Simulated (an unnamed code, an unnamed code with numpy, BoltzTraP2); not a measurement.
## SrGaSnH: hole mobility, acoustic against temperature, fitted and tested on a withheld row

System: SrGaSnH, 1 Sr, 1 Ga, 1 Sn and 1 H in the cell, space group P3m1. Cell as run: a = 4.373, b = 4.373, c = 4.934 Å, angles 90.0, 90.0, 120.0°, 4 atoms. From the study “SrGaSnH: polar coupling, polarons and model mobilities”.

Method: DFT LDA, scalar-relativistic, plane waves, PAW (unnamed code). Settings shared by all rows: cutoff 420 eV. The relaxation-time mobilities include in-scattering, computed again from the inputs after a first pass without it. The continuum model cannot tell whether a carrier traps itself on a few atoms, as holes do in many halides and oxides. Two models stand side by side: the polaron model dresses the carrier and counts polar modes alone, while the relaxation-time model keeps the bare mass and adds acoustic and impurity scattering, so their mobilities need not agree. Hellwarth's formula also reads low where kT is well under the phonon energy, by about 3kT/2ħω. These are closed-form models on parabolic, isotropic bands, good for trends.

Models at n = N_ionised = 1e16 cm^-3; no intervalley or optical deformation scattering.

Computed values, one withheld:

```
temperature (K)  hole mobility, acoustic (cm²/Vs)
            100                             72700
            150                             39600
            200                             25700
            300                             14000
            400                              9100
            500                                 ?
            700                              3930
```

**Question.** Choose a law, fit it, and give the withheld hole mobility, acoustic (temperature = 500 K).

**Law.** Phonon-limited mobilities often follow a power of the temperature over a limited range, a straight line of ln μ against ln T. Only rows from 200 K up are used. In symbols, ln μ = c0 + c1 ln T, with hole mobility, acoustic in cm²/Vs.

**Fit.** Least squares on 4 rows: the means are 5.88617 for ln T and 9.27335 for ln μ; the sums about the means are Sxx = 0.832076 and Sxy = -1.24717. So c1 = Sxy/Sxx = -1.4989 and c0 = 9.27335 − c1 × 5.88617 = 18.096.

```
temperature (K)    ln T     ln μ  computed      fit  computed − fit
            200  5.2983  10.1542     25700  25703.4            -3.4
            300  5.7038   9.5468     14000  13996.7             3.3
            400  5.9915   9.1160      9100   9093.7             6.3
            700  6.5511   8.2764      3930   3930.6            -0.6
```

The exponent is c1 = -1.5, so μ goes as T^-1.5 over this range. This recovers the T^(−3/2) law that the deformation-potential formula has built in.

**Prediction.** At temperature = 500 K, ln T = 6.2146, the fit gives ln μ = 8.7809, so the law predicts 6509.0 cm²/Vs. The computed value is 6510 cm²/Vs, 1.0 above the prediction (under 0.1 % of it). The row lies between fitted rows, so this is an interpolation.

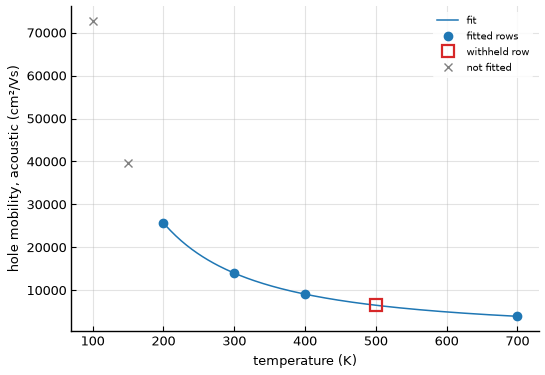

The rows, the fitted law and the withheld row.

Wall times in the study that this comes from, which may hold more runs than are used here (LDA, SrGaSnH, 4 atoms), all on 2 threads of Intel Xeon 6975P-C (Granite Rapids), shared host:

| program | run | k-mesh | cutoff | dense mesh | runs | wall time |
| --- | --- | --- | --- | --- | --- | --- |
| unnamed code | SCF | 6×6×4 | 420 eV | – | 1 | 2.3 s |
| unnamed code | cell relaxation | 9×9×8 | 420 eV | – | 3 | 9.5 to 40 s each |
| unnamed code | SCF | 9×9×8 | 420 eV | – | 1 | 4.2 s |
| unnamed code | SCF, dense-mesh levels and bands, from a saved state | 9×9×8 | 420 eV | 18×18×12 | 1 | 20 s |
| unnamed code | SCF and states at listed k-points, from a saved state | 9×9×8 | 420 eV | – | 3 | 5 to 12 s each |
| BoltzTraP2 | BoltzTraP2 interpolation and integration | – | – | 18×18×12 | 1 | 3.9 s |
| unnamed code | relaxation of atoms and states at listed k-points | 9×9×6 | 420 eV | – | 6 | 20 to 31 s each |
| unnamed code | SCF | 9×9×6 | 420 eV | – | 2 | 6.6 to 17 s each |
| unnamed code | DFPT phonons | 9×9×8 | 420 eV | – | 1 | 3.8 min |

[Launcher and loader lines and one remark on files are left out of these logs.]

[Logs are printed without paths, hosts, clocks, repeated set-up lines and the standing remarks that a program may print on its own settings, such as how far it seeks lower states.]

[Hosts, paths, dates, database ids (printed as entryN), source tags and the programs' standing remarks are cut or masked in the printed files.]
